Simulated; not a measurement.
**Al2O3 (Corundum): band gap by G0W0 on PBE**

How far does one-shot GW move the PBE gap of Al2O3 (Corundum)?

Program: an electronic-structure code. Level of theory: PBE, then G0W0 on it, plane waves, PAW. Results are calculated unless marked as measured.

**The experiments to reproduce.**

- Gap 8.7 eV: optical band gap of host from absorption; optical absorption, quoted from earlier work; bulk crystal (high-purity reference sample) (quoted in “Multi-petahertz electron interference in Cr:Al2O3 solid-state material”, 2018, pmc:5906618).

This is a report of a sequence of runs, with most program output left out.

### 1. The starting structure

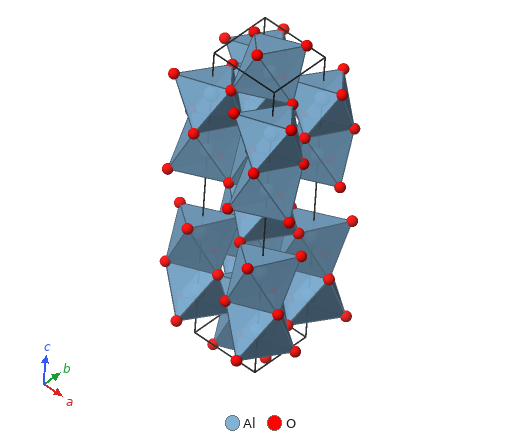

The starting structure, seen slightly off an axis (aluminium light blue, oxygen red). This picture shows the conventional cell, with its axes. Some periodic images of atoms are drawn too.

The cell and positions come from the Crystallography Open Database and are kept as given unless a step says otherwise. The default PAW set here is soft_2. Its files were made with PBE.

### 2. The PBE band structure

The cheap functional maps the bands first; the places of the edges decide which points the dearer methods must see.

This step: DFT, PBE, plane waves, PAW.

Input file input.yaml:

```yaml
crystal:
  lattice:
    - [2.38025, 1.3742379782, 4.3318666667]
    - [-2.38025, 1.3742379782, 4.3318666667]
    - [0.0, -2.7484759565, 4.3318666667]
  atoms:
    - { symbol: Al, position: [0.35216, 0.35216, 0.35216] }
    - { symbol: Al, position: [0.14784, 0.14784, 0.14784] }
    - { symbol: Al, position: [0.64784, 0.64784, 0.64784] }
    - { symbol: Al, position: [0.85216, 0.85216, 0.85216] }
    - { symbol: O, position: [0.55668, 0.94332, 0.25] }
    - { symbol: O, position: [0.25, 0.55668, 0.94332] }
    - { symbol: O, position: [0.94332, 0.25, 0.55668] }
    - { symbol: O, position: [0.44332, 0.05668, 0.75] }
    - { symbol: O, position: [0.75, 0.44332, 0.05668] }
    - { symbol: O, position: [0.05668, 0.75, 0.44332] }
kpoints:
  mp_grid: { grid: [6, 6, 6] }
  band_path:
    path:
      - [[0.0, 0.0, 0.0], [0.5, 0.5, 0.5], [0.76623952, 0.23376048, 0.5]]
      - [[0.5, -0.23376048, 0.23376048], [0.5, 0.0, 0.0], [0.0, 0.0, 0.0], [0.36688024, -0.36688024, 0.0]]
      - [[0.63311976, 0.0, 0.36688024], [0.5, 0.0, 0.5], [0.0, 0.0, 0.0]]
    npoints: 10
hamiltonian:
  xc: pbe
scf:
  occupations: { method: fermi_dirac, width: 0.02 }
  n_extra_bands: 7
output:
  eigenvalues: true
  forces: true
  stress: true
  write_density: true
  write_potential: true
  elf: true
  volumetric_format: npy
```

On the command line:

```
dft run input.yaml --threads 3 --pin off --max-ram 92160MiB --backend cuda --events-out ev --progress --plain --runs-dir out --devices 1 --max-vram 13GiB  # rebuilt from the run's record
```

Wall time 5.6 s (1 × NVIDIA H100 80GB HBM3 (shared by 6 runs) with 3 threads of AMD EPYC 7R13 (Zen 3), shared host); peak memory 0.95 GiB; 4.9 s of CPU time.

Numbers from this step:

* pressure: 7.343 GPa
* filled bands: 24
* gap: 6.217 eV
* valence top at: Γ
* conduction bottom at: Γ
* least direct gap: 6.217 eV

The gap is direct, at Γ. The pressure of 7 GPa says that this functional would expand the cell; it is kept.

The electronic bands at the labelled points (eV, zero at the top of the highest nominally filled band):

| point | band 21 | band 22 | band 23 | band 24 | band 25 | band 26 | band 27 | band 28 |
| --- | --- | --- | --- | --- | --- | --- | --- | --- |
| Γ | -0.50 | -0.04 | -0.04 | 0.00 | 6.22 | 9.16 | 10.76 | 11.54 |
| T | -0.38 | -0.38 | -0.38 | -0.38 | 8.68 | 8.68 | 11.11 | 11.11 |
| H2 | -0.85 | -0.85 | -0.51 | -0.51 | 9.71 | 9.71 | 10.13 | 10.13 |
| jump to H0 | -0.85 | -0.85 | -0.51 | -0.51 | 9.71 | 9.71 | 10.13 | 10.13 |
| L | -0.91 | -0.91 | -0.27 | -0.27 | 9.47 | 9.47 | 9.65 | 9.65 |
| Γ | -0.50 | -0.04 | -0.04 | 0.00 | 6.22 | 9.16 | 10.76 | 11.54 |
| S0 | -0.89 | -0.84 | -0.56 | -0.29 | 9.51 | 9.55 | 9.76 | 10.23 |
| jump to S2 | -0.89 | -0.84 | -0.56 | -0.29 | 9.51 | 9.55 | 9.76 | 10.23 |
| F | -1.03 | -0.92 | -0.74 | -0.26 | 9.64 | 9.73 | 9.94 | 10.41 |
| Γ | -0.50 | -0.04 | -0.04 | 0.00 | 6.22 | 9.16 | 10.76 | 11.54 |

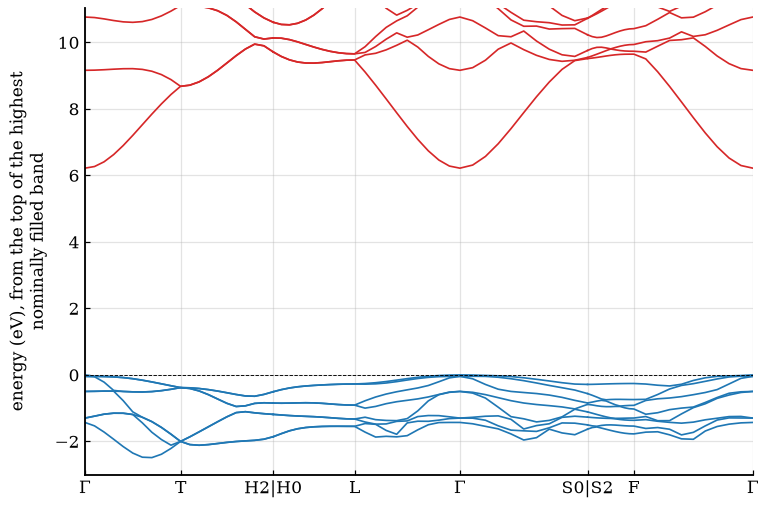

Electronic bands along the path; lines of filled and empty bands in two colours.

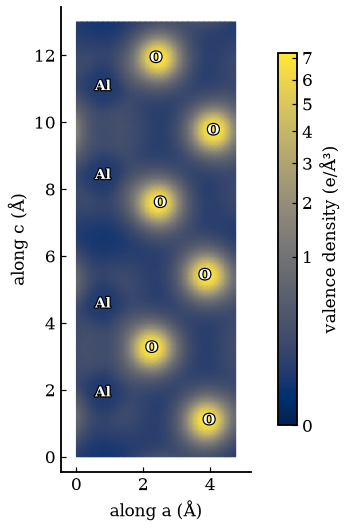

Valence density in the ac plane of the conventional cell at fractional y = 0.000, with atoms of Al and O within 0.2 Å of it. It is the smooth field of the valence electrons, not physical close to the nuclei. The map starts off the cell's origin, so that atoms lie inside it. The colour scale is stretched toward low values.

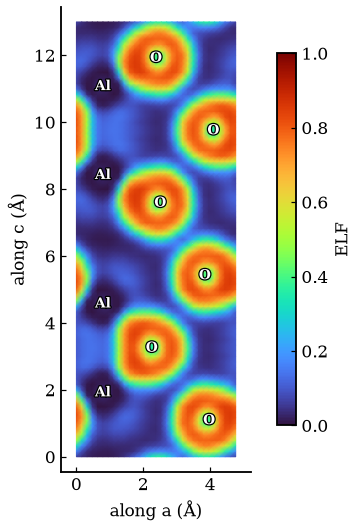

ELF in the ac plane of the conventional cell at fractional y = 0.000, with atoms of Al and O within 0.2 Å of it. It is the smooth field of the valence electrons, not physical close to the nuclei. The map starts off the cell's origin, so that atoms lie inside it.

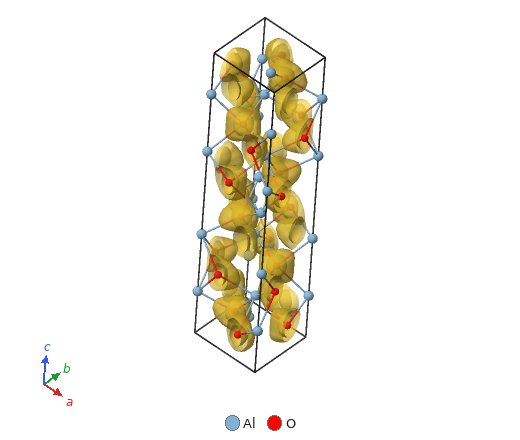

Surface of ELF = 0.77.

### 3. One-shot GW

Now the one-shot GW correction: screening in the RPA, then the self-energy of the levels asked for.

This step: G0W0 on PBE, plane waves, PAW.

input.yaml, the sections that differ from step 2:

```yaml
kpoints:
  mp_grid: { grid: [4, 4, 4] }
scf:
  occupations: { method: fixed }
gw:
  n_empty_bands: 466
  ecut_chi: 180.0
  qp_bands: [v3, c3]
  qp_kpoints: band_edges
  screening: { model: contour_deformation }
# crystal, hamiltonian: as in step 2
# output: removed
```

It took 29 s on 1 × NVIDIA H100 80GB HBM3 (shared by 6 runs) with 3 threads; peak memory 1.7 GiB.

Numbers from this step:

| Property | Result |
| --- | --- |
| bands summed | 490 |
| RPA ε∞ on this mesh (eigenvalues) | 3.058, 3.089, 3.089 |
| plane waves in the screening matrix | 465 |
| q-points in the mesh | 64 |
| G0W0 gap on the mesh | 8.971 eV |
| k of the valence top | 0, 0, 0 |
| k of the conduction bottom | 0, 0, 0 |
| starting gap on the mesh | 6.217 eV |
| Z at the valence top | 0.8065 |
| Z at the conduction bottom | 0.8496 |
| least direct G0W0 gap on the computed points | 8.971 eV |

The gap on the mesh goes from 6.22 eV to 8.97 eV, a correction of +2.75 eV. Between the two edge states, bare exchange in place of the xc potential would open the gap by 10.78 eV, and correlation takes back 8.02 eV.

Limits: finite bands, cutoff and mesh. v1 is the top filled band, c1 the lowest empty one. Levels before and after the correction, in eV, zero at the valence-band top of each column:

|  | conduction bottom | valence top |
| --- | --- | --- |
| Kohn-Sham | 6.22 | 0.00 |
| G0W0 | 8.97 | 0.00 |

|  | level | occupation | energy (eV) |
| --- | --- | --- | --- |
| Kohn-Sham | Γ v3-v2 | 2 | -0.044 |
| Kohn-Sham | Γ v1 | 2 | 0.000 |
| Kohn-Sham | Γ c1 | 0 | 6.217 |
| Kohn-Sham | Γ c2 | 0 | 9.160 |
| Kohn-Sham | Γ c3 | 0 | 10.762 |
| G0W0 | Γ v3-v2 | 2 | -0.063 |
| G0W0 | Γ v1 | 2 | 0.000 |
| G0W0 | Γ c1 | 0 | 8.971 |
| G0W0 | Γ c2 | 0 | 11.854 |
| G0W0 | Γ c3 | 0 | 13.948 |

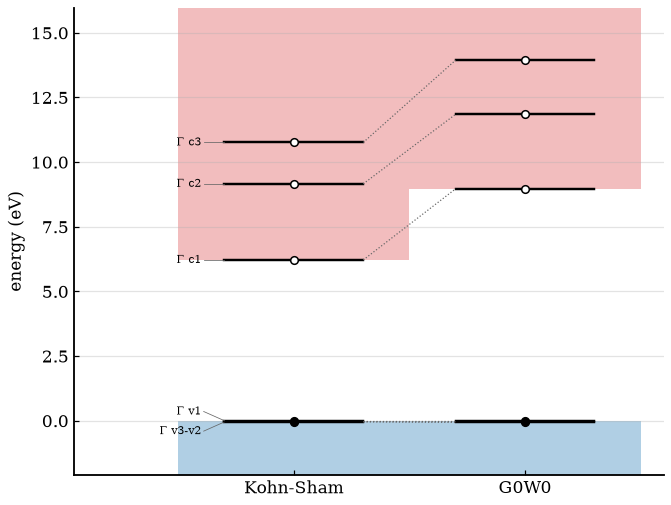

Levels before and after the correction. Shaded: valence and conduction bands. Filled marks are occupied levels, open marks empty ones.

Mean over the mesh in bins of 0.25 1/Å. Static inverse dielectric function, diagonal against length of q+G:

| length of q+G (Å⁻¹) | static inverse dielectric function, diagonal |
| --- | --- |
| 0.36 | 0.346 |
| 0.74 | 0.391 |
| 1.01 | 0.439 |
| 1.50 | 0.529 |
| 1.76 | 0.577 |
| 2.26 | 0.665 |
| 2.50 | 0.705 |
| 3.01 | 0.779 |
| 3.25 | 0.808 |
| 3.75 | 0.854 |
| 4.01 | 0.873 |
| 4.50 | 0.902 |
| 4.75 | 0.914 |
| 5.25 | 0.936 |
| 5.50 | 0.946 |
| 6.00 | 0.962 |
| 6.25 | 0.968 |
| 6.76 | 0.978 |

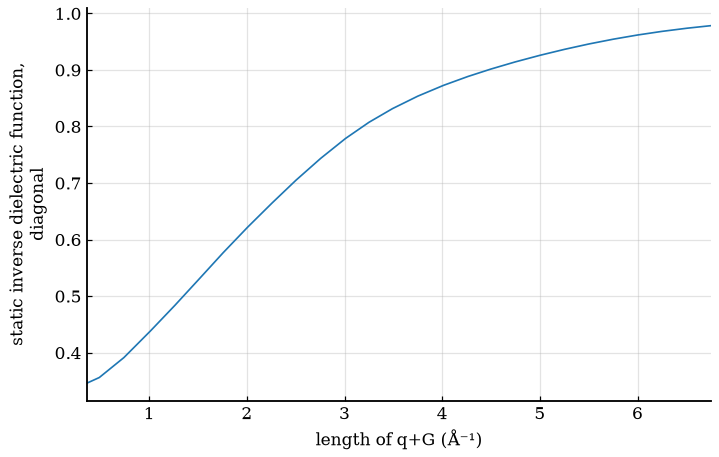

Static inverse dielectric function, diagonal against length of q+G.

The parts of the quasiparticle energy at the two band edges (eV; QP = start + Σx + Σc − Vxc):

| run | edge | start | Σx | Σc | Vxc | Z | QP |
| --- | --- | --- | --- | --- | --- | --- | --- |
| G0W0 | valence top | 7.75 | -26.91 | 4.05 | -21.39 | 0.81 | 6.27 |
| G0W0 | conduction bottom | 13.97 | -11.38 | -3.97 | -16.63 | 0.85 | 15.24 |

### 4. Outcome

```yaml
pbe_gap: 6.22 eV, direct
g0w0_gap_on_the_mesh: 8.97 eV, from k = Γ to k = Γ
gw_settings: 4×4×4 mesh, 466 empty bands, screening to 180 eV
known_limits: not at the basis limit
```

**Reading.** The correction moves the gap on the mesh from 6.22 eV to 8.97 eV (+2.75 eV): the valence edge shifts by −1.48 eV and the conduction edge by +1.28 eV on the run's own scale. Z is 0.81 and 0.85 at the edges, as usual for well-defined quasiparticles. The GW step took 29 s, about 5.1 times the 5.6 s of the PBE step. The run is at finite bands, cutoff and mesh; with a second rung (240 bands and 108 eV gave 8.76 eV, 490 bands and 180 eV 8.97 eV), a line in one over the bands estimates the limit at 9.17 eV on this mesh. Against experiment, by G0W0@PBE: the gap of 8.97 eV lies +0.27 eV from the measured 8.7 eV (optical, quoted 2018). An exciton line or allowed optical edge lies below the quasiparticle gap by the binding energy; a forbidden edge can push the onset above it. The step to the limit would move the fundamental gap by +0.20 eV. The calculation has static nuclei and no excitons; a measured gap holds zero-point and thermal motion, which mostly lowers it.

[Paths, hosts, dates, memory and timing lines, banners, echoed tables and standing remarks are left out of the program output.]

[Logs are printed without paths, hosts, clocks, repeated set-up lines and the standing remarks that a program may print on its own settings, such as how far it seeks lower states.]

[Runs of the session that timed out or met a known fault of the program may be left out.]

[Cells called generated may have been cut or substituted from an entry of the Crystallography Open Database or the Materials Project.]

[Hosts, paths, dates, database ids (printed as entryN), source tags and the programs' standing remarks are cut or masked in the printed files.]
